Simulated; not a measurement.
# Charge state +2 of V_O in SnO2 (P4_2/mnm), part 2 of 2

Aim: the structure, spin and electronic states of V_O in SnO2 (P4_2/mnm) with charge +2. The model is a cell of 36 host atoms with 1 O taken out.

Plane-wave PAW DFT, r2SCAN; relaxation and single points of a defect supercell at fixed charge in a uniform background.

So far: Starting point; Relaxing the atoms, r2SCAN.

**2. Relaxing the atoms, r2SCAN (continued)**

Level of this step: plane-wave PAW DFT, r2SCAN; relaxation of all atoms of a defect supercell at fixed charge in a uniform background; PAW set soft_1.

The steps of the relaxation:

```
step  energy less that of the first step (eV)  largest force component (eV/Å)
   1                                   0.0000                          3.9718
   2                                  -2.0118                          0.8919
   3                                  -2.3040                          0.3352
   4                                  -2.3054                          0.2677
   5                                  -2.3218                          0.0562
   6                                  -2.3230                          0.0053
```

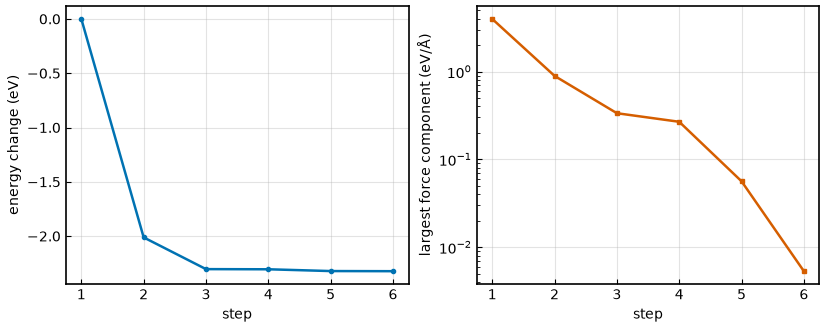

Energy and largest force along the relaxation.

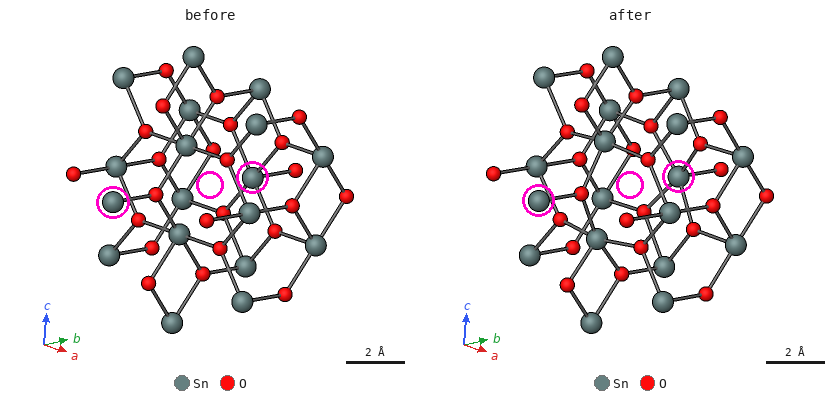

Before and after: the atoms that start within 5 Å of the centre. Sn14, which moves most, is ringed if it is among them. A ring with no atom in it marks the empty centre.

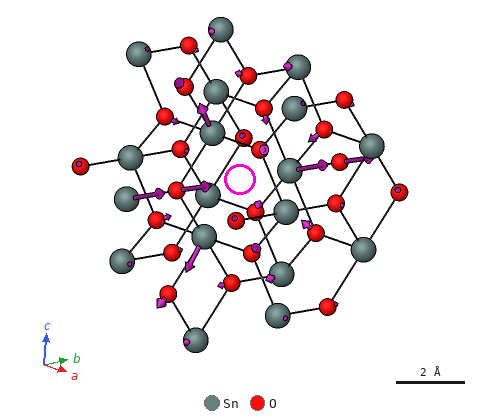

Displacements in the relaxation from the typed sites near the centre, exaggerated, the mean shift taken out; the longest in the cell stands for 0.27 Å. A ring marks the centre wherever it is empty.

The atoms that moved most (Å, from the sites as typed, ahead of the random displacement, the mean shift of all atoms taken out):

```
atom      dx      dy      dz  length
Sn14  -0.190   0.194   0.000   0.272
 O18  -0.162   0.185  -0.001   0.245
Sn16   0.073  -0.073  -0.162   0.192
Sn27   0.073  -0.071   0.161   0.190
  O6   0.079  -0.044  -0.048   0.102
 O29   0.077  -0.044   0.047   0.101
 O23   0.016  -0.066   0.056   0.088
 O21  -0.081   0.027   0.018   0.087
```

Final coordinates:

```xyz
35
Lattice="4.7578 4.7578 0.0000 -4.7578 4.7578 0.0000 0.0000 0.0000 9.6020" Properties=species:S:1:pos:R:3 pbc="T T T"
Sn   -2.4098    2.3879    1.5937
Sn    2.4130    2.3194    1.5899
Sn   -0.0317    0.0076    0.0021
Sn    0.0187    4.7180    0.0016
O    -3.8457    3.8523    1.6146
O     0.9877    3.7824    1.5545
O    -0.9650    0.9144    1.6357
O    -0.9243    5.6273    1.5910
O     1.4609    1.4234    0.0017
O     1.4252    6.2093    0.0018
O    -1.4429    3.2799    0.0022
O     3.3406    3.2437    0.0026
Sn   -2.4040    2.3779    4.8033
Sn    2.1740    2.5650    4.8035
Sn   -0.0126   -0.0121    3.2109
Sn    0.0590    4.6775    3.0407
O    -3.8322    3.8458    4.8034
O     0.7472    4.0115    4.8025
O    -0.9697    0.9096    4.8028
O     1.4725    1.4614    3.2572
O     1.3603    6.2322    3.2211
O    -1.4688    3.3462    3.2233
O     3.3038    3.2288    3.2587
Sn   -2.4103    2.3886    8.0124
Sn    2.4128    2.3209    8.0164
Sn   -0.0126   -0.0107    6.3957
Sn    0.0584    4.6786    6.5643
O    -3.8466    3.8520    7.9911
O     0.9862    3.7825    8.0505
O    -0.9659    0.9140    7.9716
O    -0.9241    5.6280    8.0151
O     1.4705    1.4628    6.3500
O     1.3618    6.2317    6.3846
O    -1.4692    3.3468    6.3834
O     3.3016    3.2318    6.3480
```

The largest force component ends at 0.0053 eV/Å, within the tolerance of 0.02 eV/Å. The energy fell by 2.32 eV, counted from the randomly displaced start.

The atoms nearest to the centre after the run:

```
atom  distance (Å)
Sn16         2.252
Sn27         2.253
Sn14         2.335
 O18         2.362
 O23         2.824
 O35         2.830
 O21         2.831
 O33         2.834
 O22         2.870
 O34         2.872
 O20         2.873
 O32         2.877
```

**3. Single point**

Defect states can disperse in a cell of this size, so the energy is taken again at a 2×2×2 shifted mesh, on the relaxed structure. This run also reports how far each state near the gap is spread.

The sampling is now a 2×2×2 shifted mesh.

The input, qp2.point/input.yaml:

```yaml
crystal:
  checkpoint: "../qp2.relax.run"
  host: checkpoint
total_charge: 2
basis:
  ecutwfc: 500
  xc_grid: 2
hamiltonian:
  xc: r2scan
  pseudopotentials: { kind: paw, paw: { folder: soft_1 } }
kpoints:
  mp_grid: { grid: [2, 2, 2], shift: [0.5, 0.5, 0.5] }
scf:
  occupations: { method: fermi_dirac, width: 0.01 }
  max_iter: 100
output:
  forces: true
  eigenvalues: true
  charged_corrections:
    epsilon: [4.6, 4.6, 4.91]
    static_epsilon: [13.48, 13.48, 10.42]
    defect_position: [0.5, 0.694057, 0.5]
  eigenstates: { localisation: true }
  populations: true
  band_densities: [{ bands: [v1, v1] }, { bands: [c1, c1] }]
  write_density: true
  write_potential: true
  volumetric_format: npy
checkpoint:
  read: "../qp2.relax.run"
  write: "../qp2.point.run"
  compress: false
  write_wavefunctions: false
  write_every: 100000
```

On the command line:

```sh
dft run input.yaml --threads 4 --pin off --max-ram 7536MiB --backend cpu --events-out ev --progress --plain --runs-dir out
```

Numbers of over 12 decimals in the logs are rounded to 6 here.

The program printed:

```text
[...]
crystal.checkpoint: the structure is that of <dir>, a `relax` run, at its step 6: its result, under r2scan at a charge of 2 e; 35 atoms read, 0 with a starting moment; crystal.structure_sha256 for this input is
[...]
Crystal: 35 atoms, lattice volume = 434.708 Å³
Basis set: ecut = 500 eV, 11099 PW (Γ), exchange–correlation on 100×100×144 points (8 copies of the dense FFT grid, shifted against one another)
Bands: 187, of which v1, the nominal top of the filled ones, is band 152 counted from 1 (151 counted from 0)
Symmetry: 1 space group operations
[...]
k-points: 4 of 8 (time reversal used)
[...]
Stability of the state it starts from, as read at its close in the unpolarized treatment: not read negative (Ritz values of 1 − χ₀K, real part plus size of imaginary part, from 1.0 to 1.4, by its mixing steps under no symmetry)
[...]
SCF iter   6: F=-85565.943708 eV  HF=-85565.943708 eV  |F-HF|=1.14e-9  |Δ(HF+E_count)|=   2.21e-9  Δρ=2.14e-6  dr2=1.34e-8  dr2_τ=1.80e-9  ethr=3.29e-11  ⟨swp⟩=9.0  Hψ=4570  notcnv=0
SCF 1 converged in 6 iterations: F = -85565.943708 eV  dr2 = 1.34e-8
[...]
SCF converged after 6 iterations
Free energy (F): -85565.943708 eV
[...]
Internal energy: -85565.943708 eV  (E = F + TS)
E sigma→0 (E₀):  -85565.943708 eV
Fermi energy:    9.852539 eV
[...]
--- Forces (eV/Å), atoms counted from 1 ---
  atom   1  Sn    -0.00043192     0.00370287     0.00091522
  atom   2  Sn    -0.00121456     0.00687217     0.00667305
  [... 11 atoms left out ...]
  atom  14  Sn    -0.00118675    -0.00192845    -0.01081718
  [... 1 atom left out ...]
  atom  16  Sn     0.00363399     0.00805439    -0.00208839
  [... 1 atom left out ...]
  atom  18  O     -0.00768355    -0.00291154     0.00770717
  [... 2 atoms left out ...]
  atom  21  O      0.01677182    -0.01621755    -0.00046737
  atom  22  O     -0.01600015     0.01022371     0.00235204
  atom  23  O     -0.00948951     0.01185317     0.00713398
  [... 3 atoms left out ...]
  atom  27  Sn     0.00880377    -0.00026369     0.00422249
  [... 5 atoms left out ...]
  atom  33  O      0.00487754    -0.01845814     0.00804773
  atom  34  O     -0.01338845     0.01078959    -0.00946634
  atom  35  O     -0.00121449     0.00226161    -0.00394500
  max |Σ_I F_I| component: 4.75e-3 eV/Å
[...]
F Makov-Payne    = n/a  (the rows are of the electrons' constant alone; dft place-levels tells what screens the charge)
[...]
--- Band table (eV) ---
[...]
[... further k-points left out ...]
--- Löwdin populations: 35 sites ---
  site symbol       q [e]
     0     Sn     12.1157
     1     Sn     12.0959
  [... 11 atoms left out ...]
    13     Sn     12.1553
  [... 1 atom left out ...]
    15     Sn     12.1202
  [... 1 atom left out ...]
    17      O      6.8204
  [... 2 atoms left out ...]
    20      O      6.8304
    21      O      6.8304
    22      O      6.8242
  [... 3 atoms left out ...]
    26     Sn     12.1203
  [... 5 atoms left out ...]
    32      O      6.8304
    33      O      6.8304
    34      O      6.8242
  spilling = 0.004824 (of n_electrons = 304.000000)
--- Band densities, each state counted as filled ---
  window                                       electrons  max residual (eV)  cut levels
  bands: [v1, v1]                               2.000000             2.6e-9           0
  bands: [c1, c1]                               2.000000             4.8e-4           0
```

The job ended after 29 s (4 threads of Arm Neoverse V2, shared host; peak memory 2.1 GiB).

Reading the cycles: dr2 is the Hartree energy of the density residual (eV), the measure of convergence; HF is the Harris–Foulkes estimate of the energy, which meets the free energy F at convergence.

Under r2SCAN at a 2×2×2 shifted mesh the largest force component on this structure is 0.02 eV/Å.

From eigenstates.tsv, first k-point; energies on the run's zero. The participation number counts the atoms that a state is spread over, of 35; bands count from 0.

```
spin  band  energy (eV)  occupation  participation  largest share on  share
both   146        8.065        2.00           15.6                O7   0.16
both   147        8.083        2.00            9.0                O9   0.23
both   148        8.121        2.00           10.2               O11   0.23
both   149        8.227        2.00            8.4               O10   0.20
both   150        8.283        2.00           11.4               O17   0.22
both   151        8.508        2.00           14.1               O28   0.11
both   152       11.179        0.00           17.9              Sn16   0.11
both   153       12.697        0.00           24.9              Sn16   0.11
both   154       13.055        0.00           14.0              Sn14   0.16
both   155       13.549        0.00           19.4              Sn16   0.14
both   156       14.109        0.00           28.8              Sn13   0.06
```

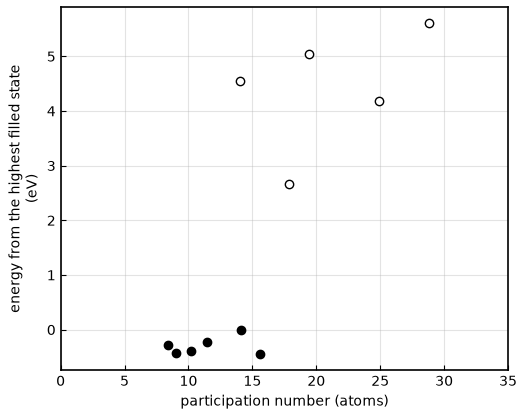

States next to the filling edge at the first k-point: energy against spread. Filled marks are occupied, open marks empty.

Under r2SCAN at the first k-point of a 2×2×2 shifted mesh, the highest filled state is spread over 14 of 35 atoms, and the lowest empty one, 2.67 eV above it, is spread over 18 of 35 atoms.

Valence electrons by atom (Löwdin), nearest atoms first, with the excess over far atoms of the same element, which can also hold differences between inequivalent host sites (the log counts sites from 0):

```
atom  distance from the centre (Å)  electrons  excess
Sn16                          2.25     12.120   0.011
Sn27                          2.25     12.120   0.011
Sn14                          2.33     12.155   0.046
 O18                          2.36      6.820  -0.019
 O23                          2.82      6.824  -0.015
 O35                          2.83      6.824  -0.015
 O21                          2.83      6.830  -0.009
 O33                          2.83      6.830  -0.009
```

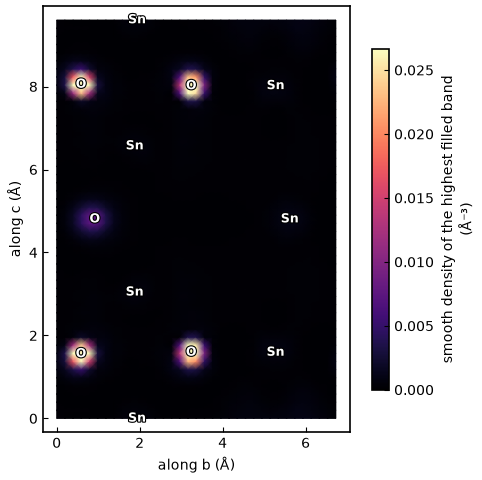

Smooth density of the highest filled band in the bc plane at fractional x = 0.500, through the centre, with atoms of Sn and O within 0.45 Å of it.

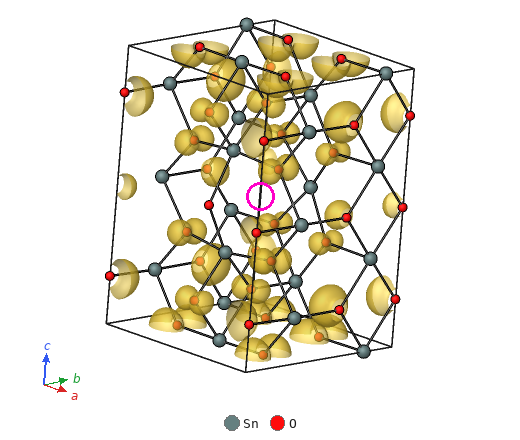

Surface of smooth density of the highest filled band = 0.016 Å⁻³, which holds about 70 % of the integral of its size. A ring marks the centre wherever it is empty.

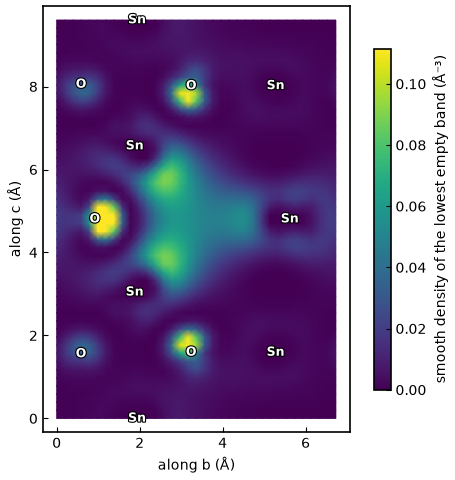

Smooth density of the lowest empty band in the bc plane at fractional x = 0.500, through the centre, with atoms of Sn and O within 0.45 Å of it.

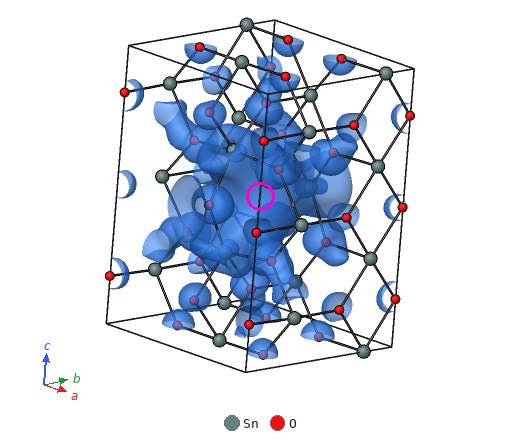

Surface of smooth density of the lowest empty band = 0.0071 Å⁻³, which holds about 70 % of the integral of its size. A ring marks the centre wherever it is empty.

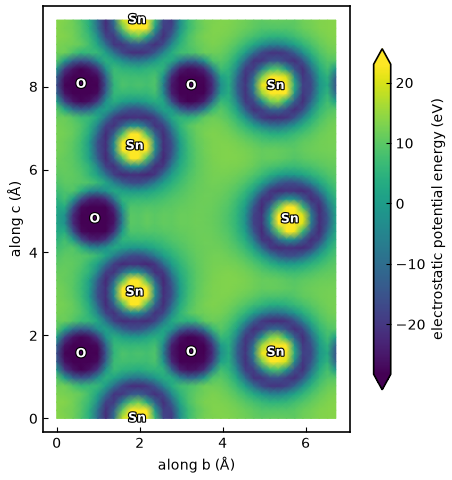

Electrostatic potential energy in the bc plane at fractional x = 0.500, through the centre, with atoms of Sn and O within 0.45 Å of it. With pseudopotentials it is smooth inside the atoms' cores, unlike the true potential.

From the caveats of place-levels on the r2SCAN run of this state at a 2×2×2 shifted mesh, each cut to its opening words:

- charge +2: it parts from the run at its places by a charge that spreads by about 1.7 Å along one vector (1.2 Å or more is wide), by its potential at epsilon [4.6, 4.6, [...]
- charge +2: its alignment with the host at atomic sites is doubtful: the mean over the far sites moves by +0.0617 eV from their farther parts to their nearer, more than [...]
- charge +2: the far atoms show a dipole or second moment of the defect's charge, for which the correction takes or leaves out 0.34 eV: further moments aren't read, and the [...]
- charge +2: its displacements don't fall off away from the defect: farther atoms stand 0.037 Å off the host's places

**4. Outcome**

* charge: +2
* total moment: none, the run has no spin polarisation
* energy gained in the first finished relaxation of this state as set up: 2.32 eV, from the randomly displaced start
* largest displacement from the ideal sites: 0.27 Å
* atoms nearest to the centre: Sn 2.25, Sn 2.25, Sn 2.33, O 2.36, O 2.82, O 2.83, O 2.83, O 2.83, O 2.87, O 2.87, O 2.87, O 2.88 Å
* highest filled state at the first k-point: spread over 14 of 35 atoms
* lowest empty state at the first k-point: 2.67 eV above it, spread over 18 of 35 atoms

In words: At charge +2 the cell relaxes by 2.32 eV from its start (a figure that depends in part on that start) in its first finished relaxation; after the last one (r2SCAN) atoms stand up to 0.27 Å from the ideal sites; at the first k-point the highest filled state is spread over 14 of 35 atoms and the lowest empty one lies 2.67 eV above it. place-levels (r2SCAN) holds charge +2 at 0 μB, and puts (+2/+1) at 1.07 eV above the valence top, with a gap of 1.80 eV. The energy fell by 2.323 eV from the randomly displaced start; against the sites as typed, Sn14 ends farthest off, by 0.27 Å, once the mean shift is taken out. Against a neutral run at the same places, place-levels reads the difference in charge as wide (1.69 Å where it is widest against the cell, wide from 1.17 Å); the carrier so read can be that of either run. What this leaves open: the images are only 6.7 Å apart; r2SCAN makes the gap too small and tends to spread out bound carriers; spin–orbit coupling, which can matter with heavy atoms, is left out.

[Logs are printed without paths, hosts, clocks, repeated set-up lines and the standing remarks that a program may print on its own settings, such as how far it seeks lower states.]

[Hosts, paths, dates, database ids (printed as entryN), source tags and the programs' standing remarks are cut or masked in the printed files.]

[A defect's name tells the site on which it was built; relaxed atoms can leave that site.]

[For some hosts the program warned that the k-mesh of the response run may be too coarse for force constants and the static dielectric constant; such warnings are not shown here.]
